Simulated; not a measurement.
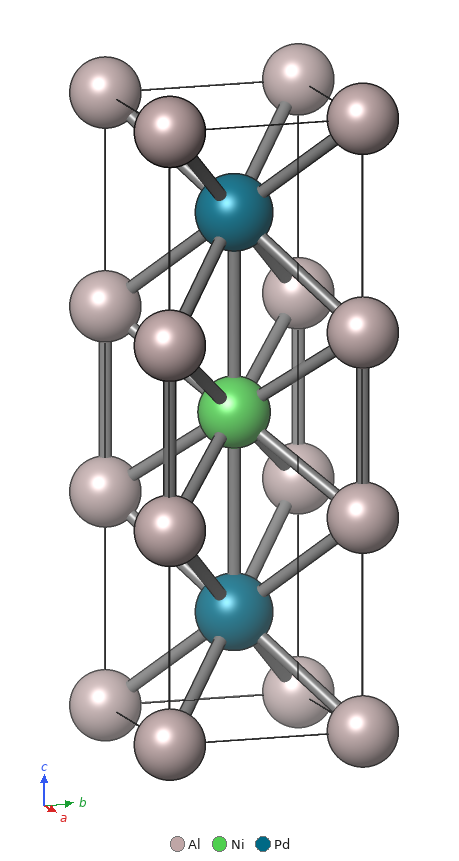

A ball-and-stick rendering, viewed slightly off an axis. The outline marks the conventional unit cell. Cell: a = 2.99 Å, b = 2.99 Å, c = 9.21 Å, α = 90.00°, β = 90.00°, γ = 90.00°.

Its origin is a structure type filled with these elements by a generator (whether the compound takes this form wasn't checked). Earlier steps of the study may have refined or changed the cell and positions. An electronic-structure calculation with the program was run on it.

> What structure is drawn here?

Its composition is Al3NiPd2. The lattice is primitive tetragonal and the space group P4/mmm (No. 123). One cell contains 3 Al, 1 Ni, 2 Pd, 6 atoms in all. Within bonding distance, the neighbour counts come to Al 8 to 9 (mean 8.7), Ni 10 and Pd 13.

All computed values are from DFT LDA, scalar-relativistic, plane waves, PAW. Settings: a kinetic-energy cutoff of 420 eV, a 12×12×4 sampling of the Brillouin zone, Gaussian smearing of 0.1 eV, no spin polarisation (a spin-restricted run, not always the ground state).

> How large a gap does the method give, if there is one?

A metal: bands cross the Fermi level.

> Predict the Bader charges.

Al +1.53 to +1.63 e; Ni -1.49 e; Pd -1.61 e.

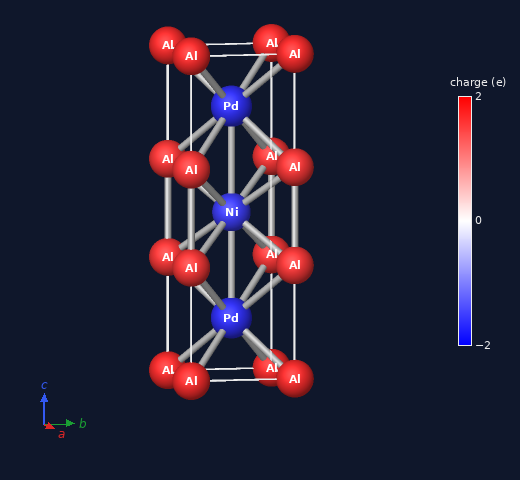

The atoms coloured by those charges. The run's cell of 6 atoms is drawn.

> Is the structure relaxed at this level of theory?

No. The largest force is 0.01 eV/Å. The pressure is -9.7 GPa, so the cell would contract.

Time and hardware: the LDA single point behind this (6 atoms in its input) took 50 s on one thread of Intel Xeon 6975P-C (Granite Rapids), with a peak memory of 0.63 GiB. Command: `dft run input.yaml --threads 1 --pin off --max-ram 2560MiB --backend cpu --events-out ev --progress --plain --runs-dir out`. The host was shared with other jobs. The program was a development build.
